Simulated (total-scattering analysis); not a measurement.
# Heating the rutile-type solid solution (Ge₀.₇₃,Ti₀.₂₇)O₂: what happens to the pair distribution function

576 atoms of the rutile-type solid solution (Ge₀.₇₃,Ti₀.₂₇)O₂ were heated step by step at zero pressure. The method: classical molecular dynamics, Morse and Coulomb pair potential with partial charges (Pedone, Malavasi, Menziani, Cormack and Segre, J. Phys. Chem. B 110, 11780 (2006)). On the left stands the X-ray G(r) at three temperatures, each an average over 5.2 ps, on the right the mean square displacement along one direction. The run at 2840 K is left out, neither a sound crystal nor a full liquid.

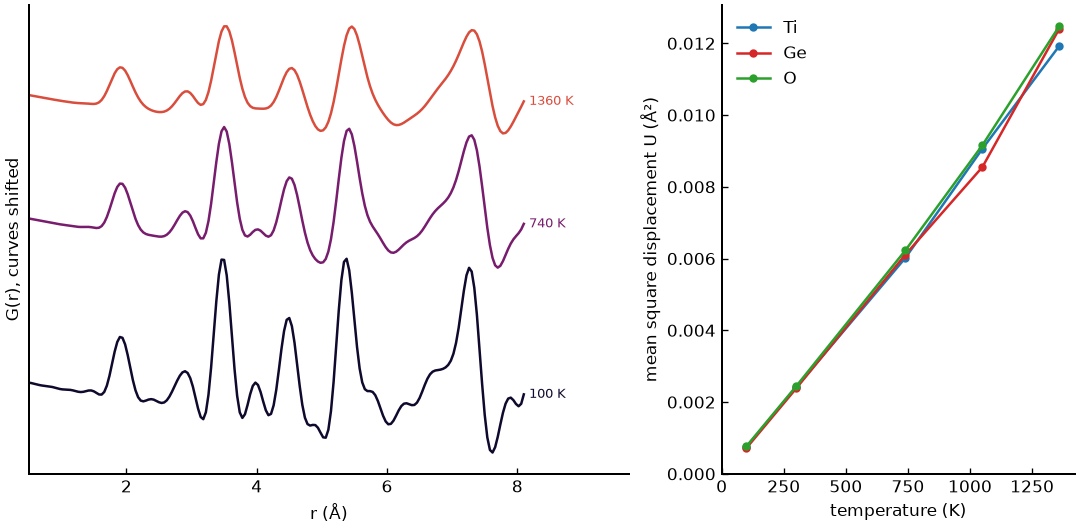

The peaks of G(r) are the distances between atoms; small ripples between them can come from the limited range of Q. Heating makes them wider and lower, since every atom swings further: U of O grows from 0.0024 Å² at 300 K to 0.012 Å² at 1360 K. Over that range T rises 4.5-fold and U between 5.0-fold (Ti) and 5.2-fold (Ge), more than in proportion, since the vibrations aren't quite harmonic. The motion is classical, so U goes to zero with the temperature; real atoms keep their zero-point motion. None of the runs shown melted in its few picoseconds. A small perfect crystal without a surface can be heated well beyond its melting point before it melts.

Values given without a source come from calculations.

Run time: 3.5 min on 1 thread of Arm Neoverse V1, shared host (LAMMPS, dynamics of 58175 steps in all, Ti17Ge47O128, 576 atoms).
